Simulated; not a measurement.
## Single-point calculation, with input and output: Eu₃Pt₇B₂ (part 1 of 2)

Eu₃Pt₇B₂ (12 atoms in the cell), computed with DFT, PBE, plane waves, PAW, spin-polarised.

The structure derives from an entry of the Crystallography Open Database.

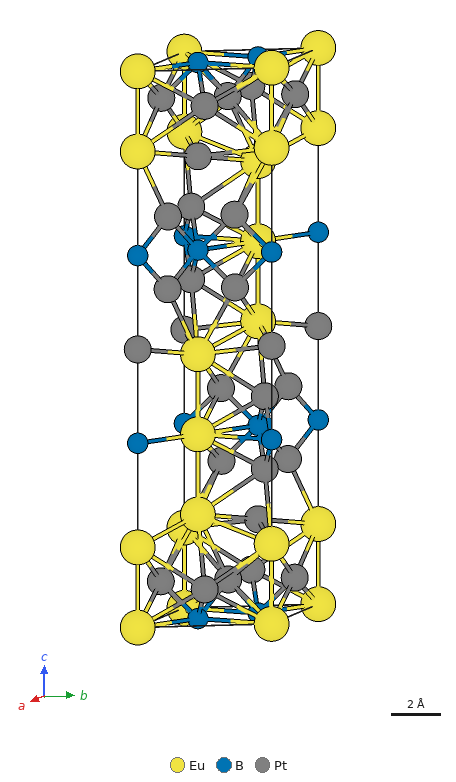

*The structure (ball-and-stick view of the cell 3 times as large as that of the calculation, set on its symmetry axes, seen slightly off an axis). An atom can appear more than once, as a periodic image.*

## Input file
```yaml
crystal:
  lattice:
    - [2.7897128205, 1.6106414462, 7.7034303046]
    - [-2.7897128205, 1.6106414462, 7.7034303046]
    - [0.0, -3.2212828974, 7.7034303035]
  atoms:
    - { symbol: Eu, position: [0.1440465355, 0.1440465355, 0.1440465355], spin: 7.41 }
    - { symbol: Eu, position: [0.8559534645, 0.8559534645, 0.8559534645], spin: 7.41 }
    - { symbol: Eu, position: [0.0, 0.0, 0.0], spin: 7.35 }
    - { symbol: B, position: [0.3312922601, 0.3312922601, 0.3312922601] }
    - { symbol: B, position: [0.6687077399, 0.6687077399, 0.6687077399] }
    - { symbol: Pt, position: [0.5642663518, 0.0675195196, 0.5642663518] }
    - { symbol: Pt, position: [0.5642663518, 0.5642663518, 0.0675195196] }
    - { symbol: Pt, position: [0.0675195196, 0.5642663518, 0.5642663518] }
    - { symbol: Pt, position: [0.4357336482, 0.9324804804, 0.4357336482] }
    - { symbol: Pt, position: [0.9324804804, 0.4357336482, 0.4357336482] }
    - { symbol: Pt, position: [0.4357336482, 0.4357336482, 0.9324804804] }
    - { symbol: Pt, position: [0.5, 0.5, 0.5] }
basis:
  ecutwfc: 420
kpoints:
  mp_grid: { grid: [4, 4, 4], shift: [0.5, 0.5, 0.5] }
hamiltonian:
  xc: pbe
scf:
  occupations: { method: gaussian, width: 0.05 }
  lower_state_search: "off"
output:
  forces: true
  eigenvalues: true
  stress: true
magnetization:
  spin_polarized: true
```

Run on 8 threads of Arm Neoverse V2, 24 GiB of memory available, shared host.

Launched with:
```bash
dft run input.yaml --threads 8 --pin off --max-ram 14336MiB --backend cpu --events-out ev --progress --plain --runs-dir out
```

## What the program printed
```
basis.fft_grid_basis auto: the FFT boxes are laid along the combinations [[1, 0, -1], [0, 1, -1], [0, 0, 1]] of the cell's own vectors, 5.579, 5.579 and 8.350 Å long. The dense box has 40×40×60 points. Along the cell's own vectors, as sized, it would have 60×60×60, 2.25 times as many. Of the 12 symmetry operations that the crystal satisfies within crystal.symmetry.tolerance (time reversal apart; of a slab, those that keep its plane) the dense box along the cell's own vectors carries 12, and the one as laid loses 8 of those. basis.fft_grid_basis: typed keeps the cell's own vectors: state it where this run's energies or levels are differenced outside the engine with another run's, or held beside a run that keeps those vectors.
Engine: dft, aarch64-unknown-linux-gnu
Pseudopotentials: kind: paw
Pseudopotential: Eu, paw, valence charge 17, recommended cutoff 420 eV (normal), Eu.paw
Pseudopotential: B, paw, valence charge 3, recommended cutoff 420 eV (normal), B.paw
Pseudopotential: Pt, paw, valence charge 18, recommended cutoff 420 eV (normal), Pt.paw
Functional definition: PBE
  parameter kappa = 0.804
  parameter beta = 0.06672455060314922
  exchange = pbe_x(kappa = kappa, mu = beta*pi^2/3)
  correlation = pbe_c(beta = beta)
Crystal: 12 atoms, lattice volume = 207.680 Å³
Basis set: ecut = 420 eV, 4069 PW (Γ), FFT grids on a1−a3, a2−a3, a3, exchange–correlation on 80×80×120 points (8 copies of the dense FFT grid, shifted against one another)
Bands: 124, of which v1, the nominal top of the filled ones, is band 92 counted from 1 (91 counted from 0)
Symmetry: 12 space group operations
Space group: R-3m (ITA 166), of the structure as read, at distance tolerance 5.9e-5 Å
Magnetic group: BNS 166.97 (UNI 1327), of the structure as read, at distance tolerance 5.9e-5 Å
k-points: 10 of 64
Non-local potential: Eu, projectors of the file, l = 0: 3, l = 1: 2, l = 2: 2, l = 3: 3
Non-local potential: B, projectors of the file, l = 0: 2, l = 1: 2, l = 2: 1
Non-local potential: Pt, projectors of the file, l = 0: 3, l = 1: 2, l = 2: 2, l = 3: 1
PAW form: soft (Blöchl's): semilocal exchange-correlation on the pseudo side does not see the compensation charge
PAW one-centre angular grid: Eu, 590 points (default); XC on 64 Gauss nodes
PAW one-centre angular grid: B, 110 points (default); XC on 64 Gauss nodes
PAW one-centre angular grid: Pt, 590 points (default); XC on 64 Gauss nodes
Initial density: superposition of atomic densities (chi_scale 0.1, normalization cell)
Starting moments: Σ|m| = 22.17 μB on 3 of 12 sites
Initial wavefunctions: pseudopotential atomic-orbital guess
Functional: x = pbe(κ = 0.804, μ = 0.2195149727645171), c = pbe(β = 0.06672455060314922)
SCF iter   1: F=—  HF=-114285.437869 eV  |F-HF|=—  |Δ(HF+E_count)|=         —  Δρ=2.44e-1 (↑2.44e-1 ↓1.80e-1)  dr2=7.07e1  dr2_m=7.74e1  M=21.655 μB ∫|m|=23.410 μB  β_m=1.00  ethr=3.10e-3  ⟨swp⟩=5.5  Hψ=8603  notcnv=0  defer=21
preconditioner: auto → Kerker (q_TF=auto, 2.671 Å⁻¹)  [metal: Δε(μ)=0.024 eV  Ē_g=8.414 eV  σ=0.050 eV  W_gap=0.25  n_scr=72 (ndim 8)  ℏωp=28.3 eV  f_vac=0.000  D(μ)=8.92/eV (n_scr^D=84)]
spin=Collinear: Kerker preconditioning applied to the charge; magnetization (m = ρ↑ − ρ↓) channel mixes plain (no charge-response kernel on spin).
SCF iter   2: F=—  HF=-114261.843131 eV  |F-HF|=—  |Δ(HF+E_count)|=    2.36e1  Δρ=3.61e-2 (↑3.50e-2 ↓3.61e-2)  dr2=7.80e0  dr2_m=1.09e0  M=20.839 μB ∫|m|=21.780 μB  β_m=1.00  ethr=3.10e-3  ⟨swp⟩=3.5  Hψ=5464  notcnv=0  defer=314
SCF iter   3: F=—  HF=-114267.916464 eV  |F-HF|=—  |Δ(HF+E_count)|=    6.07e0  Δρ=1.97e-2 (↑1.97e-2 ↓9.88e-3)  dr2=1.39e0  dr2_m=1.52e-1  M=20.718 μB ∫|m|=21.451 μB  β_m=0.30  ethr=3.10e-3  ⟨swp⟩=3.5  Hψ=5239  notcnv=0  defer=339
SCF iter   4: F=—  HF=-114275.413286 eV  |F-HF|=—  |Δ(HF+E_count)|=    7.50e0  Δρ=4.13e-2 (↑4.13e-2 ↓7.61e-3)  dr2=4.31e0  dr2_m=8.05e-1  M=20.508 μB ∫|m|=20.943 μB  β_m=0.30  ethr=7.61e-4  ⟨swp⟩=4.0  Hψ=5557  notcnv=0  defer=331
SCF iter   5: F=—  HF=-114279.291587 eV  |F-HF|=—  |Δ(HF+E_count)|=    3.88e0  Δρ=1.82e-2 (↑1.82e-2 ↓7.24e-3)  dr2=6.49e-1  dr2_m=1.93e-1  M=20.757 μB ∫|m|=21.319 μB  β_m=0.30  ethr=7.61e-4  ⟨swp⟩=3.7  Hψ=5725  notcnv=0  defer=337
SCF iter   6: F=—  HF=-114282.222606 eV  |F-HF|=—  |Δ(HF+E_count)|=    2.93e0  Δρ=1.51e-1 (↑1.51e-1 ↓9.43e-3)  dr2=5.51e1  dr2_m=1.06e1  M=17.912 μB ∫|m|=18.266 μB  β_m=0.30  ethr=3.55e-4  ⟨swp⟩=4.7  Hψ=5749  notcnv=0  defer=336
SCF iter   7: F=—  HF=-114281.854281 eV  |F-HF|=—  |Δ(HF+E_count)|=   3.68e-1  Δρ=4.11e-2 (↑4.11e-2 ↓1.84e-2)  dr2=1.27e0  dr2_m=1.63e0  M=20.949 μB ∫|m|=21.458 μB  β_m=1.00  ethr=3.55e-4  ⟨swp⟩=4.5  Hψ=6122  notcnv=0  defer=320
SCF iter   8: F=—  HF=-114281.832644 eV  |F-HF|=—  |Δ(HF+E_count)|=   2.16e-2  Δρ=2.42e-2 (↑2.42e-2 ↓1.87e-3)  dr2=1.48e0  dr2_m=2.94e-1  M=20.365 μB ∫|m|=20.769 μB  β_m=0.30  ethr=3.55e-4  ⟨swp⟩=3.6  Hψ=4339  notcnv=0  defer=338
SCF iter   9: F=—  HF=-114282.302970 eV  |F-HF|=—  |Δ(HF+E_count)|=   4.70e-1  Δρ=9.98e-3 (↑9.98e-3 ↓2.37e-3)  dr2=3.33e-1  dr2_m=3.93e-2  M=20.630 μB ∫|m|=21.055 μB  β_m=0.30  ethr=3.55e-4  ⟨swp⟩=3.4  Hψ=3347  notcnv=0  defer=336
Mixer restart at iter 9: flushing history
spin-set hold released at iteration 9 (site moments contracting): the magnetisation degrees of freedom join the quasi-Newton model from the next iteration; the mixer history was flushed
SCF iter  10: F=—  HF=-114282.634059 eV  |F-HF|=—  |Δ(HF+E_count)|=   3.31e-1  Δρ=5.78e-2 (↑5.78e-2 ↓2.19e-3)  dr2=8.04e0  dr2_m=1.66e0  M=20.120 μB ∫|m|=20.485 μB  β_m=0.12  ethr=1.82e-4  ⟨swp⟩=3.9  Hψ=4694  notcnv=0  defer=327  recentre
SCF iter  11: F=—  HF=-114282.445386 eV  |F-HF|=—  |Δ(HF+E_count)|=   1.89e-1  Δρ=1.48e-2 (↑1.48e-2 ↓2.03e-3)  dr2=6.51e-1  dr2_m=9.03e-2  M=20.630 μB ∫|m|=21.061 μB  β_m=0.04  ethr=1.82e-4  ⟨swp⟩=3.9  Hψ=5869  notcnv=0  defer=327
SCF iter  12: F=—  HF=-114282.514974 eV  |F-HF|=—  |Δ(HF+E_count)|=   6.96e-2  Δρ=1.08e-2 (↑1.08e-2 ↓1.79e-3)  dr2=3.34e-1  dr2_m=4.88e-2  M=20.668 μB ∫|m|=21.122 μB  β_m=0.03  ethr=1.82e-4  ⟨swp⟩=3.0  Hψ=2523  notcnv=0  defer=327
SCF iter  13: F=—  HF=-114282.630241 eV  |F-HF|=—  |Δ(HF+E_count)|=   1.15e-1  Δρ=1.38e-2 (↑1.38e-2 ↓1.43e-3)  dr2=5.23e-1  dr2_m=8.07e-2  M=20.669 μB ∫|m|=21.127 μB  β_m=0.07  ethr=1.82e-4  ⟨swp⟩=2.5  Hψ=2663  notcnv=0  defer=327
SCF iter  14: F=—  HF=-114282.719106 eV  |F-HF|=—  |Δ(HF+E_count)|=   8.89e-2  Δρ=1.37e-2 (↑1.37e-2 ↓1.15e-3)  dr2=4.94e-1  dr2_m=8.11e-2  M=20.684 μB ∫|m|=21.145 μB  β_m=0.12  ethr=1.82e-4  ⟨swp⟩=2.7  Hψ=3591  notcnv=0  defer=322
SCF iter  15: F=—  HF=-114282.695014 eV  |F-HF|=—  |Δ(HF+E_count)|=   2.41e-2  Δρ=8.89e-3 (↑8.89e-3 ↓9.76e-4)  dr2=2.25e-1  dr2_m=3.33e-2  M=20.663 μB ∫|m|=21.104 μB  β_m=0.15  ethr=1.82e-4  ⟨swp⟩=3.1  Hψ=2725  notcnv=0  defer=322
SCF iter  16: F=—  HF=-114282.685574 eV  |F-HF|=—  |Δ(HF+E_count)|=   9.44e-3  Δρ=3.82e-3 (↑3.82e-3 ↓8.06e-4)  dr2=4.83e-2  dr2_m=5.39e-3  M=20.646 μB ∫|m|=21.065 μB  β_m=0.17  ethr=1.23e-4  ⟨swp⟩=2.9  Hψ=2942  notcnv=0  defer=325
SCF iter  17: F=—  HF=-114282.683727 eV  |F-HF|=—  |Δ(HF+E_count)|=   1.85e-3  Δρ=1.06e-3 (↑1.06e-3 ↓5.97e-4)  dr2=5.43e-3  dr2_m=4.39e-4  M=20.630 μB ∫|m|=21.033 μB  β_m=0.29  ethr=2.64e-5  ⟨swp⟩=2.5  Hψ=3022  notcnv=0  defer=325
SCF iter  18: F=—  HF=-114282.685235 eV  |F-HF|=—  |Δ(HF+E_count)|=   1.51e-3  Δρ=4.00e-3 (↑4.00e-3 ↓2.25e-4)  dr2=4.53e-2  dr2_m=7.31e-3  M=20.634 μB ∫|m|=21.044 μB  β_m=0.30  ethr=2.97e-6  ⟨swp⟩=2.9  Hψ=3431  notcnv=0  defer=326  recentre
SCF iter  19: F=—  HF=-114282.684041 eV  |F-HF|=—  |Δ(HF+E_count)|=   1.19e-3  Δρ=1.21e-3 (↑1.21e-3 ↓1.11e-4)  dr2=2.89e-3  dr2_m=7.44e-4  M=20.623 μB ∫|m|=21.019 μB  β_m=0.29  ethr=2.97e-6  ⟨swp⟩=3.1  Hψ=3314  notcnv=0  defer=327
SCF iter  20: F=—  HF=-114282.684000 eV  |F-HF|=—  |Δ(HF+E_count)|=   4.10e-5  Δρ=7.56e-4 (↑7.56e-4 ↓1.02e-4)  dr2=1.04e-3  dr2_m=3.07e-4  M=20.622 μB ∫|m|=21.019 μB  β_m=0.45  ethr=1.58e-6  ⟨swp⟩=1.3  Hψ=2314  notcnv=0  defer=327
SCF iter  21: F=—  HF=-114282.683993 eV  |F-HF|=—  |Δ(HF+E_count)|=   7.81e-6  Δρ=2.44e-4 (↑2.44e-4 ↓3.58e-5)  dr2=1.85e-4  dr2_m=3.04e-5  M=20.626 μB ∫|m|=21.028 μB  β_m=0.72  ethr=5.66e-7  ⟨swp⟩=2.1  Hψ=2641  notcnv=0  defer=327
SCF iter  22: F=—  HF=-114282.683989 eV  |F-HF|=—  |Δ(HF+E_count)|=   3.22e-6  Δρ=2.88e-4 (↑2.88e-4 ↓1.93e-5)  dr2=2.40e-4  dr2_m=4.05e-5  M=20.626 μB ∫|m|=21.029 μB  β_m=0.63  ethr=1.01e-7  ⟨swp⟩=1.3  Hψ=2317  notcnv=0  defer=328
SCF iter  23: F=—  HF=-114282.683982 eV  |F-HF|=—  |Δ(HF+E_count)|=   7.14e-6  Δρ=2.60e-4 (↑2.60e-4 ↓6.28e-6)  dr2=1.82e-4  dr2_m=3.22e-5  M=20.627 μB ∫|m|=21.031 μB  β_m=0.43  ethr=1.01e-7  ⟨swp⟩=1.1  Hψ=2178  notcnv=0  defer=328
SCF iter  24: F=—  HF=-114282.683985 eV  |F-HF|=—  |Δ(HF+E_count)|=   2.93e-6  Δρ=1.05e-5 (↑1.05e-5 ↓2.67e-6)  dr2=2.06e-7  dr2_m=6.20e-8  M=20.627 μB ∫|m|=21.031 μB  β_m=0.72  ethr=9.93e-8  ⟨swp⟩=1.2  Hψ=2163  notcnv=0  defer=328
SCF iter  25: F=—  HF=-114282.684529 eV  |F-HF|=—  |Δ(HF+E_count)|=   5.44e-4  Δρ=1.68e-5 (↑1.68e-5 ↓9.25e-7)  dr2=6.45e-7  dr2_m=1.37e-7  M=20.627 μB ∫|m|=21.031 μB  β_m=0.72  ethr=5.46e-11  ⟨swp⟩=12.7  Hψ=12613  notcnv=0
SCF iter  26: F=-114282.684529 eV  HF=-114282.684529 eV  |F-HF|=3.17e-8  |Δ(HF+E_count)|=   1.54e-8  Δρ=3.34e-6 (↑3.34e-6 ↓3.63e-7)  dr2=3.04e-8  dr2_m=5.15e-9  M=20.627 μB ∫|m|=21.031 μB  ethr=5.46e-11  ⟨swp⟩=2.8  Hψ=6351  notcnv=0
SCF 1 converged in 26 iterations: F = -114282.684529 eV  dr2 = 3.04e-8
  greatest PAW one-centre occupation: 1.000 electrons in one spin orbital (limit 2), on the Eu atom at site 1 (counted from 0), in its partial waves of l = 0
```

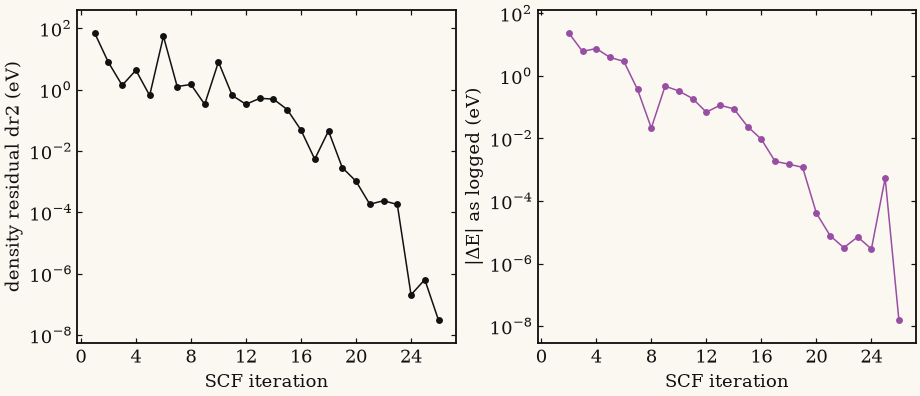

*Convergence of the self-consistent field: density residual dr2 and size of the energy change against the SCF iteration.*

The residual falls unevenly and jumps up by a factor of two or more 5 times on the way down.

Run time: the run behind this (12 atoms in its input) took 8.3 s (wall time) on 8 threads of Arm Neoverse V2. The machine was shared, and the program was a development build.
